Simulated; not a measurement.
Run report: SiSbH5, single-point calculation

- system: SiSbH5 (SbH2(SiH3))
- method: RHF-MP2, frozen core/def2-TZVP

The geometry comes from this level: r2SCAN-D4/def2-TZVP.

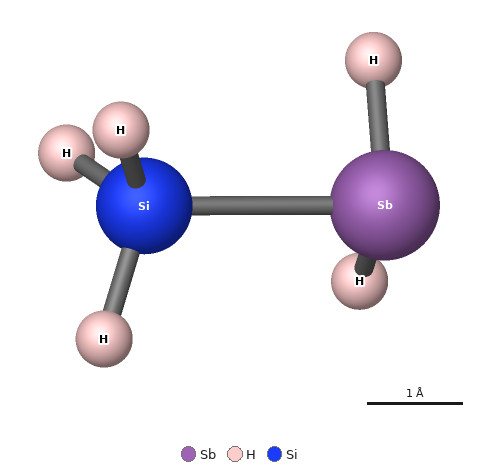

**Figure 1.** The structure as given in the input (ball-and-stick view, seen at a tilt). Sticks mark near contacts.

**Key numbers**

| quantity | value |
| --- | --- |
| outcome | converged |
| total energy | −14464.8479 eV |
| mean-field energy | −14451.9545 eV |
| SCF solution under orbital rotations | stable |
| HOMO | −9.34 eV |
| LUMO | 2.22 eV |
| hardware | 4 threads of Intel Xeon @ 2.70GHz, 180 GiB of memory available, shared host |
| wall time | 1.3 s (CPU time 3.7 s) |
| peak memory | 0.29 GiB |

**The input**
```yaml
crystal:
  periodic: [false, false, false]
  atoms:
    - {symbol: Sb, position_ang: [0.614860, 1.115806, 1.148491]}
    - {symbol: H, position_ang: [2.010473, 1.040981, 0.163338]}
    - {symbol: H, position_ang: [-0.091921, 2.275486, 0.110299]}
    - {symbol: Si, position_ang: [-0.468665, -0.810607, -0.179804]}
    - {symbol: H, position_ang: [-0.475817, -0.583478, -1.646388]}
    - {symbol: H, position_ang: [-1.867913, -0.978492, 0.289347]}
    - {symbol: H, position_ang: [0.278982, -2.059685, 0.114717]}
basis:
  gaussian: {orbitals: def2-TZVP, initial_orbitals: start.molden}
correlation: {method: mp2}
scf: {omitted_lower_state_checks: [starts]}
output: {orbitals: {seedname: orbitals}}
```

Launch command:
```bash
dft run in.yaml --threads 4 --pin off --events-out ev --progress --plain --max-ram 3916MiB
```

**What the program printed**
```
Functional definition: HF
  name "HF"
  cite "Fock, Z. Phys. 61, 126 (1930) doi:10.1007/BF01340294"
  parent pbe
  exchange = exact_x
  correlation = 0
these checks for a lower state are left out or cut short: starts
931 factors; integrals over basis functions are off by at most 1.4e-3 eV
mean field evaluation 1: about -14451.3036 eV, gradient 2.0e1 eV
mean field evaluation 2: about -14451.8237 eV, gradient 6.1e-1 eV
mean field evaluation 4: about -14451.9545 eV, gradient 4.7e-3 eV
mean field evaluation 8: about -14451.9545 eV, gradient 8.5e-7 eV
mean field -14451.95447239 eV, -531.0995309739 hartree, gradient 2.6e-6 eV, S^2 0.000000; 0 other end points of the search recorded, 0 dependent functions left out
9 core orbitals not correlated: weight in the atoms' cores, before any rotation towards them, 1.000 or more for the frozen orbitals, at most 0.000 for the correlated occupied ones
reference -14451.95447239 eV, -531.0995309739 hartree; 12, 12 occupied and 96, 96 virtual orbitals, 931 factors
second order -12.89342981 eV of doubles, -0.00000000 eV of singles
Total energy: -14464.84790221 eV, -531.5733557801 hartree
Checks for a lower state left out: starts
```

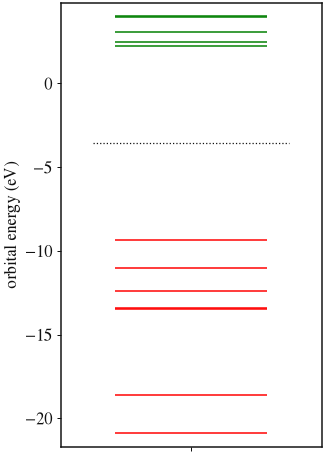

**Figure 2.** Orbital energies near the frontier; the dotted line parts filled from empty levels, and levels within 0.02 eV of each other stand side by side. Highest filled −9.34 eV, lowest empty 2.22 eV, 11.56 eV apart.
